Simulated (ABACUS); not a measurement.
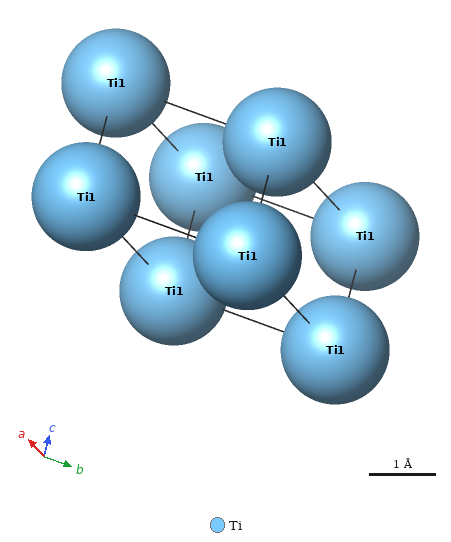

**Figure 1.** The input geometry (spheres-only view of the cell of the calculation, seen at an oblique angle; atoms are numbered from 1 in the order of the input). An atom can appear more than once, as a periodic image.

**Run report: Ti, tune calculation (part 1 of 2)**

- system: Ti (1 atom in the cell)
- method: Kohn-Sham DFT of a periodic cell, RPBE, GBRV ultrasoft 1.5 PBE, no spin polarisation (ABACUS 3.10.1)

The structure derives from an entry of the Crystallography Open Database. It belongs to a series of runs on one base structure; here: init_wfc: atomic+random.

**The input**
```
INPUT_PARAMETERS
suffix              Ti
calculation         scf
basis_type          pw
pseudo_dir          ./
symmetry            1
dft_functional      GGA_X_RPBE+GGA_C_PBE
ecutwfc             40
pseudo_rcut         10
nspin               1
nbands              10
ks_solver           dav
smearing_method     gauss
smearing_sigma      0.00734986
scf_thr             1e-08
scf_nmax            60
mixing_type         broyden
mixing_beta         0.7
cal_force           1
cal_stress          1
ecutrho             320
init_wfc            atomic+random
kpar                4
```

**File STRU**
```
ATOMIC_SPECIES
Ti 47.8670 ti_pbe_v1.4.uspp.F.UPF

LATTICE_CONSTANT
1.8897261246

LATTICE_VECTORS
-1.6553980000 1.6549040000 1.6776290000
1.6135460000 -1.5997210000 1.5805940000
1.6884850000 1.6328080000 -1.6224460000

ATOMIC_POSITIONS
Direct

Ti
0.0
1
0.0041040000 0.0035770000 0.0033850000 1 1 1
```

**File KPT**
```
K_POINTS
0
Gamma
7 7 7 0 0 0
```

Hardware: 4 threads of AMD EPYC (Zen 3), 32 GiB of memory available, shared host.

Run as:
```bash
OMP_NUM_THREADS=1 mpirun -np 4 abacus > log
```

**Log**
```
ABACUS v3.10.1

               Atomic-orbital Based Ab-initio Computation at UStc

 ------------------------------------------------------------------------------------

 READING GENERAL INFORMATION
                           global_out_dir = OUT.Ti/
                           global_in_card = INPUT
                               pseudo_dir = ./
                              orbital_dir =
                                    DSIZE = 4
                                    GSIZE = 1

 READING UNITCELL INFORMATION
                                    ntype = 1
                  lattice constant (Bohr) = 1.88973
              lattice constant (Angstrom) = 1

 READING ATOM TYPE 1
                               atom label = Ti
                      L=0, number of zeta = 1
                      L=1, number of zeta = 1
                      L=2, number of zeta = 1
             number of atom for this type = 1

                        TOTAL ATOM NUMBER = 1
DIRECT COORDINATES
    atom                   x                   y                   z     mag                  vx                  vy                  vz
taud_Ti1            0.0041040000        0.0035770000        0.0033850000  0.0000        0.0000000000        0.0000000000        0.0000000000

                          Volume (Bohr^3) = 119.284
                             Volume (A^3) = 17.6761

 Lattice vectors: (Cartesian coordinate: in unit of a_0)
              -1.6554             +1.6549            +1.67763
             +1.61355            -1.59972            +1.58059
             +1.68849            +1.63281            -1.62245
 Reciprocal vectors: (Cartesian coordinate: in unit of 2 pi/a_0)
         +0.000829053           +0.299088           +0.301861
            +0.306869         -0.00830827           +0.310998
             +0.29981           +0.301167         -0.00124964
 The esolver type has been set to : ksdft_pw

                PAO radial cut off (Bohr) = 10

 Read in pseudopotential file is ti_pbe_v1.4.uspp.F.UPF
                     pseudopotential type = US
          exchange-correlation functional = PBE
                 nonlocal core correction = 1
                        valence electrons = 12
                                     lmax = 2
                           number of zeta = 4
                     number of projectors = 6
                           L of projector = 0
                           L of projector = 0
                           L of projector = 1
                           L of projector = 1
                           L of projector = 2
                           L of projector = 2
 XC functional updated to : GGA_X_RPBE+GGA_C_PBE
          exchange-correlation functional = GGA_X_RPBE+GGA_C_PBE
     initial pseudo atomic orbital number = 10

 SETUP THE ELECTRONS NUMBER
            electron number of element Ti = 12
      total electron number of element Ti = 12
            AUTOSET number of electrons:  = 12
                           occupied bands = 6
                                   NBANDS = 10
                                   NLOCAL = 9

%%%%%%%%%%%%%%%%%%%%%%%%%%%%%%%%%%%%%%%%%%%%%%%%%%%%%%%%%%%%%%%%%%%%%%%%%%%%%%%%%%%%%%%%%%%%%%%%%%%%%%%%%%
 Warning: the number of valence electrons in pseudopotential > 4 for Ti: [Ar] 3d2 4s2
 Pseudopotentials with additional electrons can yield (more) accurate outcomes, but may be less efficient.
 If you're confident that your chosen pseudopotential is appropriate, you can safely ignore this warning.
%%%%%%%%%%%%%%%%%%%%%%%%%%%%%%%%%%%%%%%%%%%%%%%%%%%%%%%%%%%%%%%%%%%%%%%%%%%%%%%%%%%%%%%%%%%%%%%%%%%%%%%%%%

 SETUP THE PLANE WAVE BASIS
 energy cutoff for charge/potential (unit:Ry) = 160
            fft grid for charge/potential = [ 24, 24, 24 ]
                        fft grid division = [ 1, 1, 1 ]
        big fft grid for charge/potential = [ 32, 30, 32 ]
                                     nbxx = 30720
                                     nrxx = 13824

 SETUP PLANE WAVES FOR CHARGE/POTENTIAL
                    number of plane waves = 4083
                         number of sticks = 339

 PARALLEL PW FOR CHARGE/POTENTIAL
     PROC   COLUMNS(POT)             PW
        1            339           4083
 --------------- sum -------------------
        1            339           4083
                            number of |g| = 2042
                                  max |g| = 14.4523
                                  min |g| = 0

 energy cutoff for dense charge/potential (unit:Ry) = 320
      fft grid for dense charge/potential = [ 32, 30, 32 ]
                                     nrxx = 30720

 SETUP PLANE WAVES FOR dense CHARGE/POTENTIAL
                    number of plane waves = 11553
                         number of sticks = 683

 PARALLEL PW FOR dense CHARGE/POTENTIAL
     PROC   COLUMNS(POT)             PW
        1            683          11553
 --------------- sum -------------------
        1            683          11553
                            number of |g| = 5777
                                  max |g| = 28.9432
                                  min |g| = 0

----------- Double Check Mixing Parameters Begin ------------
mixing_type: broyden
mixing_beta: 0.7
mixing_gg0: 1
mixing_gg0_min: 0.1
mixing_ndim: 8
----------- Double Check Mixing Parameters End ------------

 LATTICE VECTORS: (CARTESIAN COORDINATE: IN UNIT OF A0)
              -1.6554             +1.6549            +1.67763
             +1.61355            -1.59972            +1.58059
             +1.68849            +1.63281            -1.62245
                       right hand lattice = 1
                                   NORM_A = 2.87984
                                   NORM_B = 2.76784
                                   NORM_C = 2.85471
                           ALPHA (DEGREE) = 108.079
                           BETA  (DEGREE) = 110.023
                           GAMMA (DEGREE) = 109.546

 The lattice vectors have been changed (STRU_SIMPLE.cif)

(for optimal symmetric configuration:)
                             BRAVAIS TYPE = 14
                     BRAVAIS LATTICE NAME = 14. Triclinic cell
                                    ibrav = 14
                                    IBRAV = 14
                                  BRAVAIS = TRICLINIC CELL
                       LATTICE CONSTANT A = 4.61389
                                B/A RATIO = 0.599892
                                C/A RATIO = 1.02013
                               COS(ALPHA) = 0.00957143
                                COS(BETA) = 0.517119
                               COS(GAMMA) = 0.808717
Original cell was already a primitive cell.
                        ROTATION MATRICES = 2
              PURE POINT GROUP OPERATIONS = 1
                   SPACE GROUP OPERATIONS = 2
                              POINT GROUP = C_1
                                       C2 = 0
                                       C3 = 0
                                       C4 = 0
                                       C6 = 0
                                       S1 = 0
                                       S3 = 0
                                       S4 = 0
                                       S6 = 0
               POINT GROUP IN SPACE GROUP = S_2

 SETUP K-POINTS
                                    nspin = 1
                   Input type of k points = Monkhorst-Pack(Gamma)
                                   nkstot = 343
                       right hand lattice = 1
(for reciprocal lattice: )
                             BRAVAIS TYPE = 14
                     BRAVAIS LATTICE NAME = 14. Triclinic cell
                                    ibrav = 14
                       right hand lattice = 1
(for k-lattice: )
                             BRAVAIS TYPE = 14
                     BRAVAIS LATTICE NAME = 14. Triclinic cell
                                    ibrav = 14
                       right hand lattice = 1
                        ROTATION MATRICES = 2
                               nkstot_ibz = 172
K-POINTS REDUCTION ACCORDING TO SYMMETRY
     IBZ    DIRECT_X    DIRECT_Y    DIRECT_Z  WEIGHT  ibz2bz
       1  0.00000000  0.00000000  0.00000000  0.0029       0
       2  0.14285714  0.00000000  0.00000000  0.0058       1
       3  0.28571429  0.00000000  0.00000000  0.0058       2
       4  0.42857143  0.00000000  0.00000000  0.0058       3
       5  0.00000000  0.14285714  0.00000000  0.0058       7
       6  0.14285714  0.14285714  0.00000000  0.0058       8
       7  0.28571429  0.14285714  0.00000000  0.0058       9
       8  0.42857143  0.14285714  0.00000000  0.0058      10
       9  0.42857143 -0.14285714  0.00000000  0.0058      11
      10  0.28571429 -0.14285714  0.00000000  0.0058      12
      11 -0.14285714  0.14285714  0.00000000  0.0058      13
      12  0.00000000  0.28571429  0.00000000  0.0058      14
      13  0.14285714  0.28571429  0.00000000  0.0058      15
      14  0.28571429  0.28571429  0.00000000  0.0058      16
      15  0.42857143  0.28571429  0.00000000  0.0058      17
      16  0.42857143 -0.28571429  0.00000000  0.0058      18
      17 -0.28571429  0.28571429  0.00000000  0.0058      19
      18 -0.14285714  0.28571429  0.00000000  0.0058      20
      19  0.00000000  0.42857143  0.00000000  0.0058      21
      20  0.14285714  0.42857143  0.00000000  0.0058      22
      21  0.28571429  0.42857143  0.00000000  0.0058      23
      22  0.42857143  0.42857143  0.00000000  0.0058      24
      23 -0.42857143  0.42857143  0.00000000  0.0058      25
      24 -0.28571429  0.42857143  0.00000000  0.0058      26
      25 -0.14285714  0.42857143  0.00000000  0.0058      27
      26  0.00000000  0.00000000  0.14285714  0.0058      49
      27  0.14285714  0.00000000  0.14285714  0.0058      50
      28  0.28571429  0.00000000  0.14285714  0.0058      51
      29  0.42857143  0.00000000  0.14285714  0.0058      52
      30  0.42857143  0.00000000 -0.14285714  0.0058      53
[... 142 further k points ...]

                               nkstot now = 172
[... K-POINTS DIRECT COORDINATES: 172 rows ...]

           k-point number in this process = 43
       minimum distributed K point number = 43
[... stars of the k points ...]

[... K-POINTS CARTESIAN COORDINATES: 43 rows ...]

[... K-POINTS DIRECT COORDINATES: 43 rows ...]

 SETUP PLANE WAVES FOR WAVE FUNCTIONS
     energy cutoff for wavefunc (unit:Ry) = 40
              fft grid for wave functions = [ 24, 24, 24 ]
                    number of plane waves = 819
                         number of sticks = 119

 PARALLEL PW FOR WAVE FUNCTIONS
     PROC   COLUMNS(POT)             PW
        1            119            819
 --------------- sum -------------------
        1            119            819

 SETUP NONLOCAL PSEUDOPOTENTIALS IN PLANE WAVE BASIS
 Ti non-local projectors:
 projector 1 L=0
 projector 2 L=0
 projector 3 L=1
 projector 4 L=1
 projector 5 L=2
 projector 6 L=2
      TOTAL NUMBER OF NONLOCAL PROJECTORS = 18

 Init Non-Local PseudoPotential table :
 Init Non-Local-Pseudopotential done.

                                     npwx = 519

 Make real space PAO into reciprocal space.
       max mesh points in Pseudopotential = 673
     dq(describe PAO in reciprocal space) = 0.01
                                    max q = 763

 number of pseudo atomic orbitals for Ti is 4
WARNING: norm of atomic wavefunction # 3 of atomic type Ti is 0.999989, renormalized

 -------------------------------------------
 SELF-CONSISTENT
```
